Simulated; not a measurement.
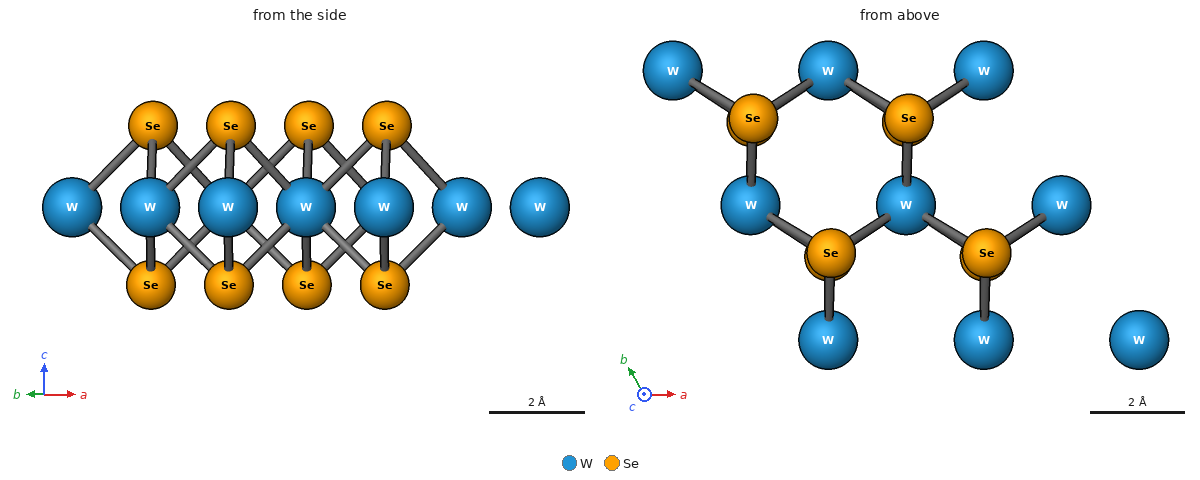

A ball-and-stick picture of a periodic sheet, seen from the side and from above. The surface normal points up in side views; the vacuum is left out. 2×2 cells are drawn in the plane, with atoms at the edges repeated.

The cell holds 1 W, 2 Se.

Question: Which atoms form the outer planes?

Answer: The top face ends in Se, the bottom face in Se. The two faces are alike.

Question: What is its extent along the surface normal?

Answer: About 3.4 Å from the lowest to the highest atom.

Question: Name the atomic layers in order from the top face down.

Answer: Three planes: Se / W / Se.

Question: How are the atoms bonded?

Answer: The W atoms are each bonded to six Se in a distorted trigonal prismatic arrangement at about 2.4 to 2.6 Å. Se is coordinated by three W in a trigonal pyramidal arrangement at about 2.4 to 2.6 Å. Not all metal-metal contacts are counted. The bonds build WSe2 layers parallel to the surface.

The initial geometry was a structure listed in the Materials Project. The cell was then strained or its atoms displaced on purpose. The program was used for an electronic-structure calculation on it.

At this level of theory the run's own cell isn't at rest (forces up to 2.4 eV/Å), so its distances can differ from those at equilibrium, the more so the softer the solid.

The r2SCAN single point behind this (3 atoms in its input) took 55 s on 2 threads of Arm Neoverse V2, with a peak memory of 1 GiB. Command: `dft run input.yaml --threads 2 --pin off --max-ram 5120MiB --backend cpu --events-out ev --progress --plain --runs-dir out`. The host was shared, and the program was a development build.
